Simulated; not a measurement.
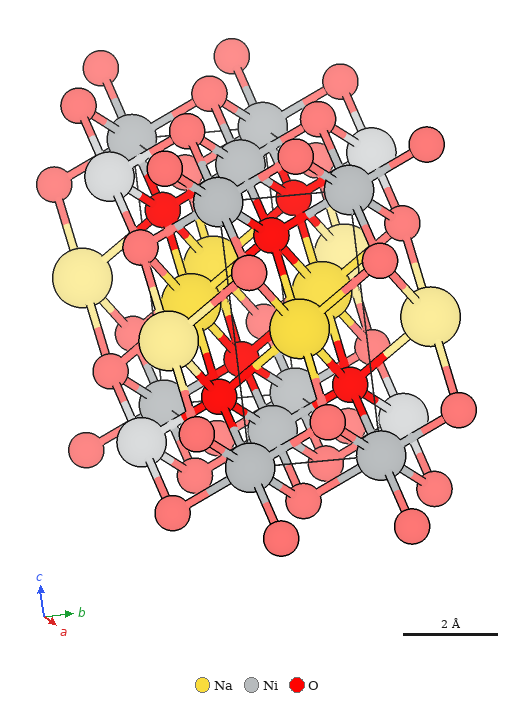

**Figure 1.** The starting structure (ball-and-stick view of the cell 2 times as large as that of the calculation, set on its symmetry axes, seen slightly off an axis; neighbours outside the cell are drawn fainter). An atom can appear more than once, as a periodic image. Near neighbours in the periodic cell (some may lie outside the picture): Na has 6 O at 2.39 to 2.41 Å; Ni has 6 O at 1.99 to 2.24 Å; O has 3 Na at 2.39 to 2.41 Å and 3 Ni at 1.99 to 2.24 Å.

**Run report: NaNiO2, geometry relaxation (part 1 of 3)**

The run: geometry relaxation of NaNiO2 (C2/m, 4 atoms in the cell). Method and program: DFT revPBE+U, scalar-relativistic, plane waves, PAW, Ueff = 6.2 eV on Ni d, spin-polarised.

The structure derives from an entry of the Crystallography Open Database. It belongs to a series of runs on one base structure; here: volume 10.926 Å³/atom. Figures and captions count atoms from 1; the log counts them from 0 in places.

## Log
```
Na: projections on atomic orbitals take those of the free atom [He] 2s2 2p6 3s1, of charge +0.00 (hamiltonian.pseudopotentials.projection_atoms); the dataset's partial waves leave at most 1.8e-8 of an orbital's norm unspanned inside its sphere
Ni: projections on atomic orbitals take those of the free atom [Ne] 3s2 3p6 3d8 4s2, of charge +0.00 (hamiltonian.pseudopotentials.projection_atoms); the dataset's partial waves leave at most 1.6e-6 of an orbital's norm unspanned inside its sphere
O: projections on atomic orbitals take those of the free atom [He] 2s2 2p4, of charge +0.00 (hamiltonian.pseudopotentials.projection_atoms); the dataset's partial waves leave at most 1.9e-8 of an orbital's norm unspanned inside its sphere
hamiltonian.hubbard.sites[].starting_ns: atoms 1 take their starting occupation matrices from start.occupation_matrices, whose run converged (SHA-256 )
Engine: dft, aarch64-unknown-linux-gnu
Pseudopotentials: kind: paw
Pseudopotential: Na, paw, valence charge 9, recommended cutoff 420 eV (normal), Na.paw
Pseudopotential: Ni, paw, valence charge 18, recommended cutoff 420 eV (normal), Ni.paw
Pseudopotential: O, paw, valence charge 6, recommended cutoff 420 eV (normal), O.paw
Functional definition: revPBE
  parameter kappa = 1.245
  parameter beta = 0.06672455060314922
  exchange = pbe_x(kappa = kappa, mu = beta*pi^2/3)
  correlation = pbe_c(beta = beta)
Crystal: 4 atoms, lattice volume = 43.706 Å³
Basis set: ecut = 420 eV, 853 PW (Γ), exchange–correlation on 48×48×80 points (8 copies of the dense FFT grid, shifted against one another)
Bands: 25, of which v1, the nominal top of the filled ones, is band 20 counted from 1 (19 counted from 0)
Symmetry: 4 space group operations
Space group: C2/m (ITA 12), of the structure as read, at distance tolerance 3.5e-5 Å
Magnetic group: BNS 12.58 (UNI 65), of the structure as read, at distance tolerance 3.5e-5 Å
k-points: 117 of 400
Non-local potential: Na, projectors of the file, l = 0: 3, l = 1: 2, l = 2: 1
Non-local potential: Ni, projectors of the file, l = 0: 3, l = 1: 2, l = 2: 3, l = 3: 1
Non-local potential: O, projectors of the file, l = 0: 2, l = 1: 2, l = 2: 1
PAW form: soft (Blöchl's): semilocal exchange-correlation on the pseudo side does not see the compensation charge
PAW frozen core: Na, regenerated for the run's functional, and the local potential with it (the file was generated under x = pbe(κ = 0.804, μ = 0.2195149727645171), c = pbe(β = 0.06672455060314922))
PAW frozen core: Ni, regenerated for the run's functional, and the local potential with it (the file was generated under x = pbe(κ = 0.804, μ = 0.2195149727645171), c = pbe(β = 0.06672455060314922))
PAW frozen core: O, regenerated for the run's functional, and the local potential with it (the file was generated under x = pbe(κ = 0.804, μ = 0.2195149727645171), c = pbe(β = 0.06672455060314922))
PAW one-centre angular grid: Na, 110 points (default); XC on 64 Gauss nodes
PAW one-centre angular grid: Ni, 590 points (default); XC on 64 Gauss nodes
PAW one-centre angular grid: O, 110 points (default); XC on 64 Gauss nodes
Initial density: superposition of atomic densities (chi_scale 0.1, normalization cell, long waves kept (reshape's long-wave potential 0.12 eV rms))
Starting moments: Σ|m| = 1.43 μB on 1 of 4 sites
Initial wavefunctions: pseudopotential atomic-orbital guess
Functional: x = revpbe(κ = 1.245, μ = 0.2195149727645171), c = pbe(β = 0.06672455060314922)
SCF iter   1: F=—  HF=-8468.985056 eV  |F-HF|=—  |Δ(HF+E_count)|=         —  Δρ=1.69e-1 (↑9.82e-2 ↓1.69e-1)  dr2=2.21e1  dr2_m=6.77e-1  M=0.998 μB ∫|m|=1.046 μB  β_m=0.30  ethr=3.10e-3  ⟨swp⟩=5.2  Hψ=22645  notcnv=0
preconditioner: auto → Kerker (q_TF=auto, 2.677 Å⁻¹)  [metal: Δε(μ)=0.007 eV  Ē_g=17.691 eV  σ=0.050 eV  W_gap=0.08  n_scr=16 (ndim 8)  ℏωp=30.2 eV  f_vac=0.000  D(μ)=1.38/eV (n_scr^D=6)]
spin=Collinear: Kerker preconditioning applied to the charge; magnetization (m = ρ↑ − ρ↓) channel mixes plain (no charge-response kernel on spin).
SCF iter   2: F=—  HF=-8466.516754 eV  |F-HF|=—  |Δ(HF+E_count)|=    2.47e0  Δρ=7.10e-2 (↑4.55e-2 ↓7.10e-2)  dr2=2.29e0  dr2_m=3.56e-1  M=1.000 μB ∫|m|=1.535 μB  β_m=1.00  ethr=3.10e-3  ⟨swp⟩=3.2  Hψ=14425  notcnv=0  defer=224
preconditioner: auto → none  [insulator: Δε(μ)=0.056 eV  Ē_g=17.232 eV  σ=0.050 eV  W_gap=0.54  n_scr=16 (ndim 8)  ℏωp=30.2 eV  f_vac=0.000  D(μ)=0.11/eV (n_scr^D=0)  ε∞_Penn≈4.1]
SCF iter   3: F=—  HF=-8466.051804 eV  |F-HF|=—  |Δ(HF+E_count)|=   4.65e-1  Δρ=2.69e-2 (↑2.69e-2 ↓2.61e-2)  dr2=4.21e-1  dr2_m=2.00e-2  M=1.000 μB ∫|m|=1.644 μB  β_m=1.00  ethr=3.10e-3  ⟨swp⟩=2.5  Hψ=11948  notcnv=0  defer=265
SCF iter   4: F=—  HF=-8466.159003 eV  |F-HF|=—  |Δ(HF+E_count)|=   1.07e-1  Δρ=1.10e-2 (↑1.10e-2 ↓8.93e-3)  dr2=7.13e-2  dr2_m=3.43e-3  M=1.000 μB ∫|m|=1.699 μB  β_m=1.00  ethr=1.08e-3  ⟨swp⟩=2.3  Hψ=11819  notcnv=0  defer=244
SCF iter   5: F=—  HF=-8466.256435 eV  |F-HF|=—  |Δ(HF+E_count)|=   9.74e-2  Δρ=8.15e-3 (↑4.89e-3 ↓8.15e-3)  dr2=3.09e-2  dr2_m=2.32e-3  M=1.000 μB ∫|m|=1.748 μB  β_m=1.00  ethr=1.83e-4  ⟨swp⟩=2.0  Hψ=8829  notcnv=0  defer=244
SCF iter   6: F=—  HF=-8466.305524 eV  |F-HF|=—  |Δ(HF+E_count)|=   4.91e-2  Δρ=3.15e-3 (↑1.19e-3 ↓3.15e-3)  dr2=5.34e-3  dr2_m=7.36e-4  M=1.000 μB ∫|m|=1.775 μB  β_m=0.30  ethr=7.91e-5  ⟨swp⟩=2.1  Hψ=10988  notcnv=0  defer=243
Mixer restart at iter 6: flushing history
spin-set hold released at iteration 6 (site moments contracting): the magnetisation degrees of freedom join the quasi-Newton model from the next iteration; the mixer history was flushed
SCF iter   7: F=—  HF=-8466.330385 eV  |F-HF|=—  |Δ(HF+E_count)|=   2.49e-2  Δρ=2.45e-3 (↑2.45e-3 ↓1.17e-3)  dr2=7.43e-4  dr2_m=1.11e-3  M=1.000 μB ∫|m|=1.787 μB  β_m=0.30  ethr=1.37e-5  ⟨swp⟩=2.0  Hψ=9008  notcnv=0  defer=243
Mixer restart at iter 7: flushing history
SCF iter   8: F=—  HF=-8466.350022 eV  |F-HF|=—  |Δ(HF+E_count)|=         —  Δρ=3.97e-3 (↑7.35e-4 ↓3.97e-3)  dr2=6.88e-3  dr2_m=1.27e-3  M=1.000 μB ∫|m|=1.809 μB  β_m=0.30  ethr=1.91e-6  ⟨swp⟩=2.0  Hψ=10970  notcnv=0  defer=243
SCF iter   9: F=—  HF=-8466.353670 eV  |F-HF|=—  |Δ(HF+E_count)|=   3.65e-3  Δρ=3.22e-3 (↑3.22e-3 ↓3.44e-4)  dr2=2.90e-3  dr2_m=1.17e-3  M=1.000 μB ∫|m|=1.814 μB  β_m=0.31  ethr=1.91e-6  ⟨swp⟩=2.0  Hψ=11087  notcnv=0  defer=243
SCF iter  10: F=—  HF=-8466.355384 eV  |F-HF|=—  |Δ(HF+E_count)|=   1.71e-3  Δρ=2.74e-3 (↑6.66e-4 ↓2.74e-3)  dr2=1.84e-3  dr2_m=1.06e-3  M=1.000 μB ∫|m|=1.825 μB  β_m=0.15  ethr=1.91e-6  ⟨swp⟩=2.0  Hψ=12062  notcnv=0  defer=239
SCF iter  11: F=—  HF=-8466.357382 eV  |F-HF|=—  |Δ(HF+E_count)|=   2.00e-3  Δρ=1.48e-3 (↑1.48e-3 ↓1.38e-3)  dr2=1.69e-5  dr2_m=8.04e-4  M=1.000 μB ∫|m|=1.838 μB  β_m=0.36  ethr=1.91e-6  ⟨swp⟩=2.0  Hψ=9212  notcnv=0  defer=239
SCF iter  12: F=—  HF=-8466.358931 eV  |F-HF|=—  |Δ(HF+E_count)|=   1.55e-3  Δρ=7.27e-4 (↑7.27e-4 ↓6.12e-4)  dr2=4.26e-6  dr2_m=1.77e-4  M=1.000 μB ∫|m|=1.870 μB  β_m=0.71  ethr=4.32e-8  ⟨swp⟩=2.7  Hψ=10902  notcnv=0  defer=239
SCF iter  13: F=—  HF=-8466.359234 eV  |F-HF|=—  |Δ(HF+E_count)|=   3.02e-4  Δρ=7.41e-5 (↑4.88e-5 ↓7.41e-5)  dr2=1.46e-6  dr2_m=8.44e-7  M=1.000 μB ∫|m|=1.893 μB  β_m=0.85  ethr=1.09e-8  ⟨swp⟩=3.0  Hψ=12019  notcnv=0  defer=239
SCF iter  14: F=—  HF=-8466.359236 eV  |F-HF|=—  |Δ(HF+E_count)|=   2.47e-6  Δρ=4.60e-5 (↑3.68e-5 ↓4.60e-5)  dr2=1.59e-6  dr2_m=1.17e-7  M=1.000 μB ∫|m|=1.893 μB  β_m=0.78  ethr=3.74e-9  ⟨swp⟩=2.0  Hψ=10340  notcnv=0  defer=239
SCF iter  15: F=—  HF=-8466.359236 eV  |F-HF|=—  |Δ(HF+E_count)|=   1.60e-7  Δρ=1.82e-5 (↑1.74e-5 ↓1.82e-5)  dr2=2.46e-7  dr2_m=3.75e-8  M=1.000 μB ∫|m|=1.894 μB  β_m=0.73  ethr=3.74e-9  ⟨swp⟩=2.1  Hψ=9795  notcnv=0  defer=239
SCF iter  16: F=-8466.359236 eV  HF=-8466.359236 eV  |F-HF|=4.13e-9  |Δ(HF+E_count)|=   6.17e-8  Δρ=6.68e-6 (↑3.89e-6 ↓6.68e-6)  dr2=1.79e-8  dr2_m=6.28e-9  M=1.000 μB ∫|m|=1.894 μB  ethr=2.56e-10  ⟨swp⟩=9.2  Hψ=27186  notcnv=0
SCF 1 converged in 16 iterations: F = -8466.359236 eV  dr2 = 1.79e-8
  greatest PAW one-centre occupation: 1.001 electrons in one spin orbital (limit 2), on the Ni atom at site 1 (counted from 0), in its partial waves of l = 1
relax step   1: F+E_penalty+E_count = -8466.35923597 eV  Δ(F+E_penalty+E_count) = +0.000e0 eV  max|allowed force component| = 1.080e-1 eV/Å  Δτ_max = 0.0000 Å  P = -0.243 GPa  Ω = 43.706 Å³  fix = [volume]  reactions: volume -0.243 GPa  (16 SCF iters, dr2 threshold 1.00e-7 eV, accepted)
Initial density: handed on by an earlier stage of this run
Starting moments: Σ|m| = 1.43 μB on 1 of 4 sites; this step starts from the density that it was given
Initial wavefunctions: those handed on with the density
iter 1 solved again at ethr=3.29e-7 eV; its pass at ethr=3.10e-3 eV (dr2=1.28e-4 eV) is discarded
SCF iter   1: F=—  HF=-8466.359996 eV  |F-HF|=—  |Δ(HF+E_count)|=         —  Δρ=6.12e-4 (↑6.12e-4 ↓2.61e-4)  dr2=1.30e-4  dr2_m=2.77e-5  M=1.000 μB ∫|m|=1.891 μB  β_m=0.30  ethr=3.29e-7  ⟨swp⟩=2.3  Hψ=28100  notcnv=0
preconditioner: auto → Kerker (q_TF=auto, 2.677 Å⁻¹)  [metal: Δε(μ)=0.025 eV  Ē_g=17.097 eV  σ=0.050 eV  W_gap=0.27  n_scr=16 (ndim 8)  ℏωp=30.2 eV  f_vac=0.079  D(μ)=0.40/eV (n_scr^D=2)]
spin=Collinear: Kerker preconditioning applied to the charge; magnetization (m = ρ↑ − ρ↓) channel mixes plain (no charge-response kernel on spin).
SCF iter   2: F=—  HF=-8466.359990 eV  |F-HF|=—  |Δ(HF+E_count)|=   5.85e-6  Δρ=3.54e-4 (↑3.54e-4 ↓1.75e-4)  dr2=1.86e-5  dr2_m=1.52e-5  M=1.000 μB ∫|m|=1.890 μB  β_m=0.40  ethr=3.29e-7  ⟨swp⟩=1.8  Hψ=6917  notcnv=0
SCF iter   3: F=—  HF=-8466.359998 eV  |F-HF|=—  |Δ(HF+E_count)|=   8.43e-6  Δρ=2.11e-4 (↑2.11e-4 ↓7.53e-5)  dr2=6.60e-6  dr2_m=5.20e-6  M=1.000 μB ∫|m|=1.890 μB  β_m=0.48  ethr=4.78e-8  ⟨swp⟩=2.1  Hψ=8527  notcnv=0
SCF iter   4: F=—  HF=-8466.360003 eV  |F-HF|=—  |Δ(HF+E_count)|=   4.26e-6  Δρ=5.61e-5 (↑3.26e-5 ↓5.61e-5)  dr2=1.12e-6  dr2_m=4.80e-7  M=1.000 μB ∫|m|=1.890 μB  β_m=0.58  ethr=1.69e-8  ⟨swp⟩=2.2  Hψ=8560  notcnv=0
SCF iter   5: F=—  HF=-8466.360003 eV  |F-HF|=—  |Δ(HF+E_count)|=   3.10e-7  Δρ=1.32e-5 (↑1.08e-5 ↓1.32e-5)  dr2=1.67e-7  dr2_m=2.92e-8  M=1.000 μB ∫|m|=1.889 μB  β_m=0.79  ethr=2.88e-9  ⟨swp⟩=2.4  Hψ=7733  notcnv=0
SCF iter   6: F=—  HF=-8466.360003 eV  |F-HF|=—  |Δ(HF+E_count)|=   3.33e-8  Δρ=3.13e-6 (↑3.13e-6 ↓2.93e-6)  dr2=2.70e-8  dr2_m=2.13e-10  M=1.000 μB ∫|m|=1.889 μB  β_m=0.89  ethr=4.27e-10  ⟨swp⟩=2.0  Hψ=7202  notcnv=0
SCF iter   7: F=—  HF=-8466.360003 eV  |F-HF|=—  |Δ(HF+E_count)|=   1.03e-9  Δρ=1.28e-6 (↑1.28e-6 ↓9.01e-7)  dr2=5.44e-9  dr2_m=9.45e-11  M=1.000 μB ∫|m|=1.889 μB  β_m=0.89  ethr=6.92e-11  ⟨swp⟩=2.0  Hψ=16126  notcnv=0
Mixer restart at iter 7: flushing history
SCF iter   8: F=—  HF=-8466.360003 eV  |F-HF|=—  |Δ(HF+E_count)|=         —  Δρ=1.22e-6 (↑1.15e-6 ↓1.22e-6)  dr2=7.52e-9  dr2_m=2.33e-11  M=1.000 μB ∫|m|=1.889 μB  β_m=0.89  ethr=1.39e-11  ⟨swp⟩=1.0  Hψ=5850  notcnv=0
SCF iter   9: F=—  HF=-8466.360015 eV  |F-HF|=—  |Δ(HF+E_count)|=   1.18e-5  Δρ=9.13e-5 (↑9.13e-5 ↓6.77e-5)  dr2=3.87e-7  dr2_m=2.25e-6  M=1.000 μB ∫|m|=1.888 μB  β_m=0.95  ethr=1.39e-11  ⟨swp⟩=3.0  Hψ=12922  notcnv=0
SCF iter  10: F=—  HF=-8466.360019 eV  |F-HF|=—  |Δ(HF+E_count)|=   3.81e-6  Δρ=8.10e-5 (↑4.43e-5 ↓8.10e-5)  dr2=5.48e-7  dr2_m=1.43e-6  M=1.000 μB ∫|m|=1.887 μB  β_m=0.97  ethr=1.39e-11  ⟨swp⟩=5.0  Hψ=24128  notcnv=0
SCF iter  11: F=—  HF=-8466.360022 eV  |F-HF|=—  |Δ(HF+E_count)|=   3.09e-6  Δρ=1.07e-4 (↑1.07e-4 ↓4.27e-5)  dr2=5.09e-6  dr2_m=6.18e-7  M=1.000 μB ∫|m|=1.886 μB  β_m=0.35  ethr=1.39e-11  ⟨swp⟩=3.0  Hψ=14995  notcnv=0  recentre
SCF iter  12: F=—  HF=-8466.360020 eV  |F-HF|=—  |Δ(HF+E_count)|=   1.71e-6  Δρ=2.92e-5 (↑1.51e-5 ↓2.92e-5)  dr2=9.30e-8  dr2_m=1.80e-7  M=1.000 μB ∫|m|=1.886 μB  β_m=0.78  ethr=1.39e-11  ⟨swp⟩=1.6  Hψ=22615  notcnv=0
SCF iter  13: F=-8466.360022 eV  HF=-8466.360022 eV  |F-HF|=2.39e-9  |Δ(HF+E_count)|=   1.80e-6  Δρ=5.05e-6 (↑1.97e-6 ↓5.05e-6)  dr2=1.08e-8  dr2_m=1.85e-9  M=1.000 μB ∫|m|=1.885 μB  ethr=1.39e-11  ⟨swp⟩=5.0  Hψ=24632  notcnv=0
SCF 2 converged in 13 iterations: F = -8466.360022 eV  dr2 = 1.08e-8
relax step   2: F+E_penalty+E_count = -8466.36002190 eV  Δ(F+E_penalty+E_count) = -7.859e-4 eV  max|allowed force component| = 5.577e-2 eV/Å  Δτ_max = 0.0041 Å  P = -0.126 GPa  Ω = 43.706 Å³  energy of the carried Pulay correction = +9.917e-15 eV  fix = [volume]  reactions: volume -0.126 GPa  (13 SCF iters, dr2 threshold 4.00e-7 eV, accepted)
iter 1 solved again at ethr=1.06e-6 eV; its pass at ethr=3.10e-3 eV (dr2=4.12e-4 eV) is discarded
```

Timing: the revPBE+U fixed-volume relaxation behind this (4 atoms in its input) took 23 s of wall time on 4 threads of Arm Neoverse V2, with a peak memory of 0.59 GiB. The command was `dft run input.yaml --threads 4 --pin off --max-ram 8192MiB --backend cpu --events-out ev --progress --plain --runs-dir out`. The host was shared with other jobs. The program was a development build.
